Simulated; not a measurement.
# V_K (site 2) in K2MoO4 (C2/m), charge −1

Aim: the structure, spin and electronic states of V_K (site 2) in K2MoO4 (C2/m) with charge −1. The model is a cell of 56 host atoms with 1 K taken out.

Calculated with an electronic-structure code; plane-wave PAW DFT, PBEsol; relaxation and single points of a defect supercell at fixed charge in a uniform background.

## Step 1: Starting point

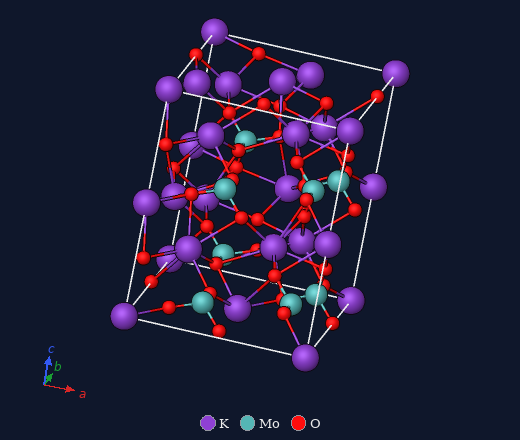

The cell as given, slightly off an axis (potassium purple, molybdenum teal, oxygen red). Bonds to atoms that aren't drawn are left out. Some periodic images of atoms are drawn too.

The cell holds 55 atoms: 15 K, 8 Mo and 32 O. Cell: a = 9.638 Å, b = 11.282 Å, c = 13.703 Å, α = 44.1°, β = 91.4°, γ = 81.4°. It derives from K2MoO4 (space group C2/m). Nearest the centre at fractional (0.138, 0.627, 0.362): O52 at 2.67 Å, O32 at 2.76 Å, O28 at 2.76 Å, O51 at 2.84 Å, O24 at 2.87 Å, O36 at 2.87 Å, O46 at 3.19 Å, O45 at 3.19 Å. The cell carries charge −1.

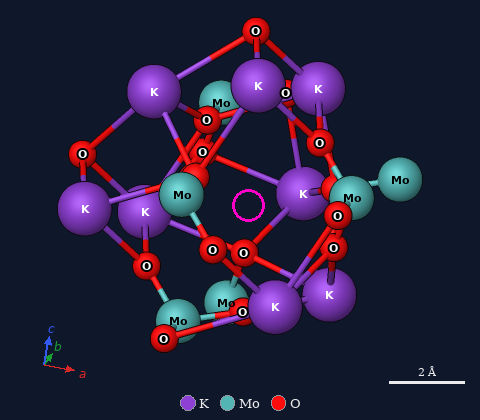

The atoms within 5 Å of the centre. A ring marks the centre wherever it is empty.

Known beforehand: the electronic dielectric constant, (2.71, 2.75, 2.72), and the static one, principal values (5.40, 6.49, 13.84), from a response run on this crystal (DFPT, PBEsol) at that run's own cell.

The cell's shortest repeat is 9.6 Å.

## Step 2: Geometry, PBEsol

Random displacements of about 0.05 Å break the site symmetry at the start, so that the relaxation can reach a distorted minimum if there is one. Forces are taken at one point at (¼, ¼, ¼). The cell holds 1 electron more than the neutral one, with a uniform background that keeps it neutral on the whole.

Contents of qm1.relax/input.yaml:

```yaml
crystal:
  lattice:
    - [-3.24276049, 6.0559037, 6.76040207]
    - [9.04886798, 0.0, 6.73828767]
    - [12.29162847, 6.0559037, -0.0221144]
  atoms:
    - { symbol: K, position: [0.13761593, 0.62723073, 0.36238407] }
    - { symbol: K, position: [0.13761593, 0.62723073, 0.86238407] }
    - { symbol: K, position: [0.63761593, 0.12723073, 0.36238407] }
    - { symbol: K, position: [0.63761593, 0.12723073, 0.86238407] }
    - { symbol: K, position: [0.36238407, 0.87276927, 0.13761593] }
    - { symbol: K, position: [0.36238407, 0.87276927, 0.63761593] }
    - { symbol: K, position: [0.86238407, 0.37276927, 0.13761593] }
    - { symbol: K, position: [0.86238407, 0.37276927, 0.63761593] }
    - { symbol: K, position: [0.20372179, 0.04731594, 0.29627821] }
    - { symbol: K, position: [0.20372179, 0.04731594, 0.79627821] }
    - { symbol: K, position: [0.70372179, 0.54731594, 0.29627821] }
    - { symbol: K, position: [0.70372179, 0.54731594, 0.79627821] }
    - { symbol: K, position: [0.29627821, 0.45268406, 0.20372179] }
    - { symbol: K, position: [0.29627821, 0.45268406, 0.70372179] }
    - { symbol: K, position: [0.79627821, 0.95268406, 0.20372179] }
    - { symbol: K, position: [0.79627821, 0.95268406, 0.70372179] }
    - { symbol: Mo, position: [0.47504714, 0.29941831, 0.02495286] }
    - { symbol: Mo, position: [0.47504714, 0.29941831, 0.52495286] }
    - { symbol: Mo, position: [0.97504714, 0.79941831, 0.02495286] }
    - { symbol: Mo, position: [0.97504714, 0.79941831, 0.52495286] }
    - { symbol: Mo, position: [0.02495286, 0.20058169, 0.47504714] }
    - { symbol: Mo, position: [0.02495286, 0.20058169, 0.97504714] }
    - { symbol: Mo, position: [0.52495286, 0.70058169, 0.47504714] }
    - { symbol: Mo, position: [0.52495286, 0.70058169, 0.97504714] }
    - { symbol: O, position: [0.41436176, 0.51096924, 0.34694589] }
    - { symbol: O, position: [0.41436176, 0.51096924, 0.84694589] }
    - { symbol: O, position: [0.91436176, 0.01096924, 0.34694589] }
    - { symbol: O, position: [0.91436176, 0.01096924, 0.84694589] }
    - { symbol: O, position: [0.34694589, 0.72772311, 0.41436176] }
    - { symbol: O, position: [0.34694589, 0.72772311, 0.91436176] }
    - { symbol: O, position: [0.84694589, 0.22772311, 0.41436176] }
    - { symbol: O, position: [0.84694589, 0.22772311, 0.91436176] }
    - { symbol: O, position: [0.08563824, 0.98903076, 0.15305411] }
    - { symbol: O, position: [0.08563824, 0.98903076, 0.65305411] }
    - { symbol: O, position: [0.58563824, 0.48903076, 0.15305411] }
    - { symbol: O, position: [0.58563824, 0.48903076, 0.65305411] }
    - { symbol: O, position: [0.15305411, 0.77227689, 0.08563824] }
    - { symbol: O, position: [0.15305411, 0.77227689, 0.58563824] }
    - { symbol: O, position: [0.65305411, 0.27227689, 0.08563824] }
    - { symbol: O, position: [0.65305411, 0.27227689, 0.58563824] }
    - { symbol: O, position: [0.13656592, 0.22467252, 0.36343408] }
    - { symbol: O, position: [0.13656592, 0.22467252, 0.86343408] }
    - { symbol: O, position: [0.63656592, 0.72467252, 0.36343408] }
    - { symbol: O, position: [0.63656592, 0.72467252, 0.86343408] }
    - { symbol: O, position: [0.36343408, 0.27532748, 0.13656592] }
    - { symbol: O, position: [0.36343408, 0.27532748, 0.63656592] }
    - { symbol: O, position: [0.86343408, 0.77532748, 0.13656592] }
    - { symbol: O, position: [0.86343408, 0.77532748, 0.63656592] }
    - { symbol: O, position: [0.47534799, 0.14239928, 0.02465201] }
    - { symbol: O, position: [0.47534799, 0.14239928, 0.52465201] }
    - { symbol: O, position: [0.97534799, 0.64239928, 0.02465201] }
    - { symbol: O, position: [0.97534799, 0.64239928, 0.52465201] }
    - { symbol: O, position: [0.02465201, 0.35760072, 0.47534799] }
    - { symbol: O, position: [0.02465201, 0.35760072, 0.97534799] }
    - { symbol: O, position: [0.52465201, 0.85760072, 0.47534799] }
    - { symbol: O, position: [0.52465201, 0.85760072, 0.97534799] }
  supercell: [1, 1, 1]
  defects: [{ vacancy: 0 }]
total_charge: -1
basis:
  ecutwfc: 420
  xc_grid: 2
hamiltonian:
  xc: pbesol
kpoints:
  mp_grid: { grid: [1, 1, 1], shift: [0.25, 0.25, 0.25] }
scf:
  occupations: { method: fixed }
  max_iter: 60
output:
  forces: true
  charged_corrections:
    epsilon: [2.71, 2.75, 2.72]
    static_epsilon: [[6.43, 0.0, -0.24], [0.0, 13.84, 0.0], [-0.24, 0.0, 5.46]]
relax:
  f_tol: 0.02
  max_steps: 80
  random_displacement: { amplitude: 0.05, seed: 1433 }
checkpoint:
  write: "../qm1.relax.run"
  compress: false
  write_wavefunctions: true
  write_every: 100000
```

Launch:

```console
dft run input.yaml --threads 4 --pin off --max-ram 7536MiB --backend cpu --events-out ev --progress --plain --runs-dir out
```

Numbers of over 12 decimals in the logs are rounded to 6 here.

Log:

```text
[... repeated set-up lines and file paths are left out, and long positions are rounded to six places ...]
Engine: dft, aarch64-unknown-linux-gnu
Pseudopotentials: kind: paw
Pseudopotential: K, paw, valence charge 9, recommended cutoff 420 eV (normal), K.paw
Pseudopotential: Mo, paw, valence charge 14, recommended cutoff 420 eV (normal), Mo.paw
Pseudopotential: O, paw, valence charge 6, recommended cutoff 420 eV (normal), O.paw
Functional definition: PBEsol
  exchange = pbesol_x
  correlation = pbesol_c
Crystal: 55 atoms, lattice volume = 1005.578 Å³
Basis set: ecut = 420 eV, 19613 PW (Γ), exchange–correlation on 144×160×192 points (8 copies of the dense FFT grid, shifted against one another)
Bands: 275, of which v1, the nominal top of the filled ones, is band 220 counted from 1 (219 counted from 0)
Symmetry: 1 space group operations
k-points: 1
Non-local potential: K, projectors of the file, l = 0: 3, l = 1: 2, l = 2: 2
Non-local potential: Mo, projectors of the file, l = 0: 3, l = 1: 2, l = 2: 2, l = 3: 1
Non-local potential: O, projectors of the file, l = 0: 2, l = 1: 2, l = 2: 1
PAW form: soft (Blöchl's): semilocal exchange-correlation on the pseudo side does not see the compensation charge
PAW frozen core: K, regenerated for the run's functional, and the local potential with it (the file was generated under x = pbe(κ = 0.804, μ = 0.219515), c = pbe(β = 0.066725))
PAW frozen core: Mo, regenerated for the run's functional, and the local potential with it (the file was generated under x = pbe(κ = 0.804, μ = 0.219515), c = pbe(β = 0.066725))
PAW frozen core: O, regenerated for the run's functional, and the local potential with it (the file was generated under x = pbe(κ = 0.804, μ = 0.219515), c = pbe(β = 0.066725))
PAW one-centre angular grid: K, 110 points (default); XC on 64 Gauss nodes
PAW one-centre angular grid: Mo, 590 points (default); XC on 64 Gauss nodes
PAW one-centre angular grid: O, 110 points (default); XC on 64 Gauss nodes
Initial density: superposition of atomic densities (neutral atoms scaled as one to the charged cell's electrons: chi_scale 0, normalization atom), corrected by the library's trained network
Initial wavefunctions: pseudopotential atomic-orbital guess
Functional: x = pbesol(κ = 0.804, μ = 0.123457), c = pbesol(β = 0.046)
SCF iter   1: F=—  HF=-79895.300858 eV  |F-HF|=—  |Δ(HF+E_count)|=         —  Δρ=1.29e-2  dr2=1.33e0  ethr=1.77e-3  ⟨swp⟩=5.0  Hψ=871  notcnv=0  defer=52
preconditioner: auto → Resta (q_TF=auto, 2.377 Å⁻¹)  ε∞=3.9  [insulator: Δε(μ)=4.007 eV  Ē_g=12.789 eV  n_scr=232 (ndim 8)  ℏωp=21.8 eV  f_vac=0.131  ε∞_Penn≈3.9]
SCF iter   2: F=—  HF=-79894.980915 eV  |F-HF|=—  |Δ(HF+E_count)|=   3.20e-1  Δρ=4.57e-3  dr2=3.04e-1  ethr=3.02e-4  ⟨swp⟩=2.0  Hψ=469  notcnv=0  defer=50
SCF iter   3: F=—  HF=-79894.932767 eV  |F-HF|=—  |Δ(HF+E_count)|=   4.81e-2  Δρ=2.02e-3  dr2=4.67e-2  ethr=6.91e-5  ⟨swp⟩=2.0  Hψ=324  notcnv=0  defer=52
SCF iter   4: F=—  HF=-79894.928292 eV  |F-HF|=—  |Δ(HF+E_count)|=   4.48e-3  Δρ=9.37e-4  dr2=1.12e-2  ethr=1.06e-5  ⟨swp⟩=2.0  Hψ=377  notcnv=0  defer=53
SCF iter   5: F=—  HF=-79894.928619 eV  |F-HF|=—  |Δ(HF+E_count)|=   3.28e-4  Δρ=6.97e-4  dr2=5.86e-3  ethr=2.54e-6  ⟨swp⟩=2.0  Hψ=400  notcnv=0  defer=53
SCF iter   6: F=—  HF=-79894.928414 eV  |F-HF|=—  |Δ(HF+E_count)|=   2.05e-4  Δρ=1.35e-4  dr2=2.34e-4  ethr=1.33e-6  ⟨swp⟩=2.0  Hψ=427  notcnv=0  defer=53
SCF iter   7: F=—  HF=-79894.928659 eV  |F-HF|=—  |Δ(HF+E_count)|=   2.45e-4  Δρ=1.42e-4  dr2=2.29e-4  ethr=5.31e-8  ⟨swp⟩=2.0  Hψ=398  notcnv=0  defer=53
SCF iter   8: F=-79894.928685 eV  HF=-79894.928672 eV  |F-HF|=1.30e-5  |Δ(HF+E_count)|=   1.21e-5  Δρ=2.81e-5  dr2=9.23e-6  ethr=2.27e-9  ⟨swp⟩=3.0  Hψ=894  notcnv=0
SCF 1 converged in 8 iterations: F = -79894.928685 eV  dr2 = 9.23e-6
  greatest PAW one-centre occupation: 0.999 electrons in one spin orbital (limit 2), on the Mo atom at site 18 (counted from 0), in its partial waves of l = 0
relax step   1: F+E_penalty+E_count = -79894.92868450 eV  Δ(F+E_penalty+E_count) = +0.000e0 eV  max|allowed force component| = 6.695e0 eV/Å  Δτ_max = 0.0000 Å  (8 SCF iters, dr2 threshold 1.00e-5 eV, accepted)
[... the SCF cycles and remarks between the steps are left out from here to the last step ...]
relax step   2: F+E_penalty+E_count = -79896.64353015 eV  Δ(F+E_penalty+E_count) = -1.715e0 eV  max|allowed force component| = 9.763e-1 eV/Å  Δτ_max = 0.1949 Å  (8 SCF iters, dr2 threshold 1.00e-4 eV, accepted)
relax step   3: F+E_penalty+E_count = -79896.91534927 eV  Δ(F+E_penalty+E_count) = -2.718e-1 eV  max|allowed force component| = 3.032e-1 eV/Å  Δτ_max = 0.2000 Å  (8 SCF iters, dr2 threshold 5.96e-5 eV, accepted)
relax step   4: F+E_penalty+E_count = -79896.94412506 eV  Δ(F+E_penalty+E_count) = -2.878e-2 eV  max|allowed force component| = 3.442e-2 eV/Å  Δτ_max = 0.0879 Å  (7 SCF iters, dr2 threshold 5.74e-6 eV, accepted)
SCF iter   1: F=—  HF=-79896.947694 eV  |F-HF|=—  |Δ(HF+E_count)|=         —  Δρ=1.13e-3  dr2=9.34e-3  ethr=3.47e-5  ⟨swp⟩=5.0  Hψ=588  notcnv=0  defer=53
SCF iter   2: F=—  HF=-79896.946082 eV  |F-HF|=—  |Δ(HF+E_count)|=   1.61e-3  Δρ=6.14e-4  dr2=2.25e-3  ethr=2.12e-6  ⟨swp⟩=2.0  Hψ=326  notcnv=0  defer=52
SCF iter   3: F=—  HF=-79896.945907 eV  |F-HF|=—  |Δ(HF+E_count)|=   1.75e-4  Δρ=3.70e-4  dr2=1.45e-3  ethr=5.11e-7  ⟨swp⟩=2.0  Hψ=406  notcnv=0  defer=45
SCF iter   4: F=—  HF=-79896.945706 eV  |F-HF|=—  |Δ(HF+E_count)|=   2.01e-4  Δρ=7.59e-5  dr2=5.70e-5  ethr=3.30e-7  ⟨swp⟩=2.0  Hψ=330  notcnv=0  defer=41
SCF iter   5: F=—  HF=-79896.945877 eV  |F-HF|=—  |Δ(HF+E_count)|=   1.71e-4  Δρ=4.33e-5  dr2=2.13e-5  ethr=1.30e-8  ⟨swp⟩=2.0  Hψ=410  notcnv=0  defer=41
SCF iter   6: F=—  HF=-79896.945876 eV  |F-HF|=—  |Δ(HF+E_count)|=   1.07e-6  Δρ=1.87e-5  dr2=3.75e-6  ethr=4.85e-9  ⟨swp⟩=2.0  Hψ=383  notcnv=0  defer=41
SCF iter   7: F=—  HF=-79896.945878 eV  |F-HF|=—  |Δ(HF+E_count)|=   1.47e-6  Δρ=5.70e-6  dr2=4.22e-7  ethr=8.53e-10  ⟨swp⟩=2.0  Hψ=376  notcnv=0  defer=41
SCF iter   8: F=—  HF=-79896.945878 eV  |F-HF|=—  |Δ(HF+E_count)|=   2.57e-7  Δρ=4.14e-6  dr2=2.03e-7  ethr=2.27e-11  ⟨swp⟩=4.0  Hψ=815  notcnv=0
SCF iter   9: F=-79896.945878 eV  HF=-79896.945878 eV  |F-HF|=1.57e-8  |Δ(HF+E_count)|=   1.55e-8  Δρ=8.68e-7  dr2=9.50e-9  ethr=2.27e-11  ⟨swp⟩=3.0  Hψ=709  notcnv=0
SCF 5 converged in 9 iterations: F = -79896.945878 eV  dr2 = 9.50e-9
relax step   5: F+E_penalty+E_count = -79896.94587814 eV  Δ(F+E_penalty+E_count) = -1.753e-3 eV  max|allowed force component| = 6.578e-3 eV/Å  Δτ_max = 0.0241 Å  (9 SCF iters, accepted)
NSCF: frozen V_eff on 1 k-points
the band table was solved once a step of the walk had ended and its energy, with any forces and stress, was formed, with the checks that follow a solve (1163 applications of the Hamiltonian). They found nothing against the state; [...]
SCF converged after 9 iterations
Free energy (F): -79896.945878 eV
Harris-Foulkes:  -79896.945878 eV  (|F-HF|=1.57e-8)
Internal energy: -79896.945878 eV  (E = F + TS)
E sigma→0 (E₀):  -79896.945878 eV
Fermi energy:    3.163905 eV
--- Per-component energies (eV) ---
  E_band       = -4280.719586
  E_kinetic    = 12902.150944
  E_local      = -37102.242800  (includes V_loc(G=0)·N_el)
  E_nonlocal   = 2892.580368
  E_hartree    = 13508.751964
  E_xc         = -5785.508543
  E_vxc        = -7262.199397  (∫ρ·V_xc dr)
  E_paw        = -41439.119997  (= ΣΔE_a)
  E_vpaw       = -2728.590093  (= ΣTr[D̂ρ^β])
  E_aug_tail   = 0.078571  (compensation charges beyond the density's cutoff)
  E_ewald      = -24878.058270
  E_core_change = 4.421885  (= ΣΔE_core)
  E_smearing   = -0.000000  (= −TS)
  E_closure    = -0.000000  (closes the sum)
  E_deformation_potential = -12.674936  (in the stress; not in F)
  Σ components = -79896.945878   (vs F -79896.945878, Δ=0.00e0)
--- Forces (eV/Å), atoms counted from 1 ---
  atom   1  K      0.00063110    -0.00297501     0.00038927
  atom   2  K      0.00221585     0.00252358     0.00164270
  [... 1 atom left out ...]
  atom   4  K      0.00014737    -0.00021573    -0.00162311
  [... 13 atoms left out ...]
  atom  18  Mo    -0.00388369    -0.00215661     0.00117821
  [... 5 atoms left out ...]
  atom  24  O     -0.00145333    -0.00159463    -0.00064512
  [... 3 atoms left out ...]
  atom  28  O     -0.00083684    -0.00113019     0.00469237
  [... 3 atoms left out ...]
  atom  32  O     -0.00002972    -0.00018249     0.00409268
  [... 3 atoms left out ...]
  atom  36  O     -0.00120173     0.00235049     0.00109075
  [... 8 atoms left out ...]
  atom  45  O      0.00166951     0.00092912    -0.00004049
  atom  46  O      0.00299307    -0.00106178     0.00040823
  [... 4 atoms left out ...]
  atom  51  O      0.00475916    -0.00098834    -0.00190038
  atom  52  O     -0.00032611    -0.00002585    -0.00102864
  [... 3 atoms left out ...]
  max |Σ_I F_I| component: 3.70e-5 eV/Å
--- Charged-cell corrections in eV (Makov–Payne, q = -1.000 e, ε = [[6.430, 0.000, -0.240], [0.000, 13.840, 0.000], [-0.240, 0.000, 5.460]]) ---
  F (periodic)     = -79896.945878  (uncorrected; the corrections below are reported, never added to it)
  E_corr1          = +0.250368  (monopole, q²α_M/2ε̄L, of the cell on which ε is isotropic)
  F Makov-Payne    = -79896.695510  (F + E_corr1; no measured alignment; for a localised charge, not one spread in a band: unchecked)
  no potential alignment in this run, which stands beside a crystal: run the host's input off dft write-host-input, and read the two finished runs by dft place-levels (neither reads a slab, a wire or a sheet, whose cell leaves a vacuum)
--- Band table (eV) ---
  k-point 0: bands = ["-56.9938", "-56.8874", "-56.8862", "-56.8763", [... 267 left out ...] "11.5623", "11.6784", "11.7161", "11.8081"]
--- Relaxed structure (5 steps of the walk, 5 accepted, 0 SCFs on fresh bases) ---
  F+E_penalty+E_count = -79896.94587814 eV   max|allowed force component| = 6.578e-3 eV/Å
  atoms:
    - { symbol: K, position: [0.139347, 0.628170, 0.862539] }
    - { symbol: K, position: [0.637119, 0.130287, 0.360242] }
    [... 1 atom left out ...]
    - { symbol: K, position: [0.340414, 0.853530, 0.159647] }
    [... 13 atoms left out ...]
    - { symbol: Mo, position: [0.971164, 0.804571, 0.018136] }
    [... 5 atoms left out ...]
    - { symbol: O, position: [0.425470, 0.505796, 0.350652] }
    [... 3 atoms left out ...]
    - { symbol: O, position: [0.359343, 0.742894, 0.412408] }
    [... 3 atoms left out ...]
    - { symbol: O, position: [0.087730, 1.014844, 0.141738] }
    [... 3 atoms left out ...]
    - { symbol: O, position: [0.148348, 0.781925, 0.075458] }
    [... 8 atoms left out ...]
    - { symbol: O, position: [0.377762, 0.261490, 0.647527] }
    - { symbol: O, position: [0.850851, 0.788024, 0.120976] }
    [... 4 atoms left out ...]
    - { symbol: O, position: [0.961447, 0.640897, 0.540977] }
    - { symbol: O, position: [0.021412, 0.353530, 0.476508] }
    [... 3 atoms left out ...]
```

Wall time 71 s (4 threads of Arm Neoverse V1, shared host); peak memory 1.9 GiB.

Step by step:

```csv
step,energy less that of the first step (eV),largest force component (eV/Å)
1,0.0000,6.6952
2,-1.7148,0.9763
3,-1.9867,0.3032
4,-2.0154,0.0344
5,-2.0172,0.0066
```

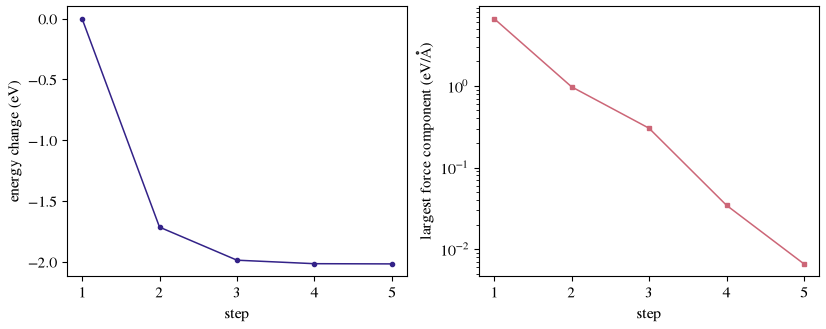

Energy and largest force along the relaxation.

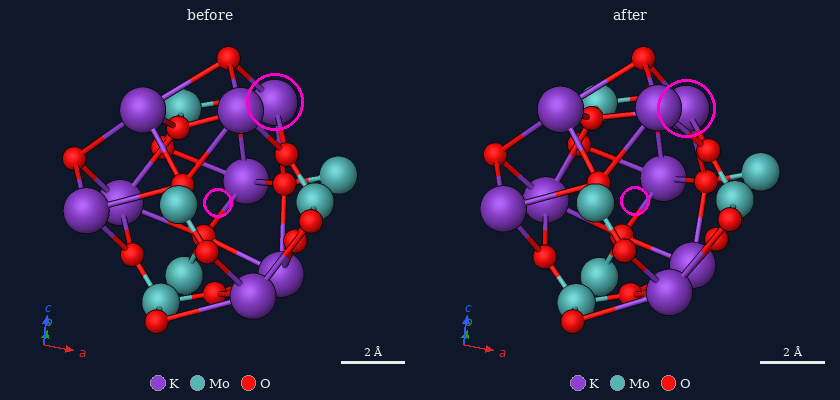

Before and after: the atoms that start within 5 Å of the centre. K13, which moves most, is ringed if it is among them. A ring with no atom in it marks the empty centre.

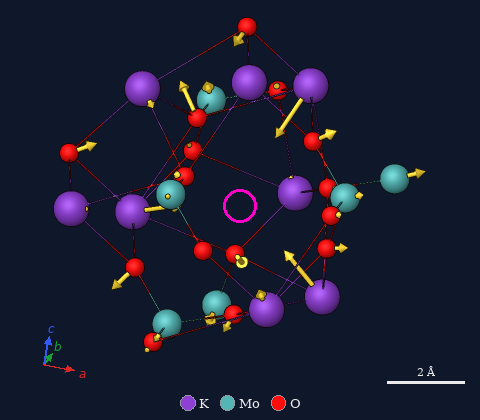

Displacements in the relaxation from the typed sites near the centre, exaggerated, the mean shift taken out; the longest in the cell stands for 0.34 Å. A ring marks the centre wherever it is empty.

The atoms that moved most (Å, from the sites as typed, ahead of the random displacement, the mean shift of all atoms taken out):

```csv
atom,dx,dy,dz,length
K13,-0.148,-0.301,0.026,0.337
K4,0.166,-0.001,-0.281,0.326
K14,-0.148,0.278,0.028,0.316
O53,0.008,-0.260,0.073,0.270
O54,0.010,0.251,0.070,0.261
O51,0.230,0.013,-0.107,0.254
O32,0.086,-0.057,0.186,0.213
O28,0.071,0.062,0.184,0.207
```

The largest force component ends at 0.0066 eV/Å, within the tolerance of 0.02 eV/Å. The energy fell by 2.02 eV, counted from the randomly displaced start.

Neighbours of the ideal centre at the end:

```csv
atom,distance (Å)
O52,2.723
O36,2.954
O28,2.964
O32,2.966
O24,2.967
O51,3.093
K4,3.103
O45,3.343
K13,3.357
O46,3.360
K14,3.375
```

(Part 1 of 2 ends here.)

[Logs are printed without paths, hosts, clocks, repeated set-up lines and the standing remarks that a program may print on its own settings, such as how far it seeks lower states.]

[Hosts, paths, dates, database ids (printed as entryN), source tags and the programs' standing remarks are cut or masked in the printed files.]

[A defect's name tells the site on which it was built; relaxed atoms can leave that site.]

[For some hosts the program warned that the k-mesh of the response run may be too coarse for force constants and the static dielectric constant; such warnings are not shown here.]
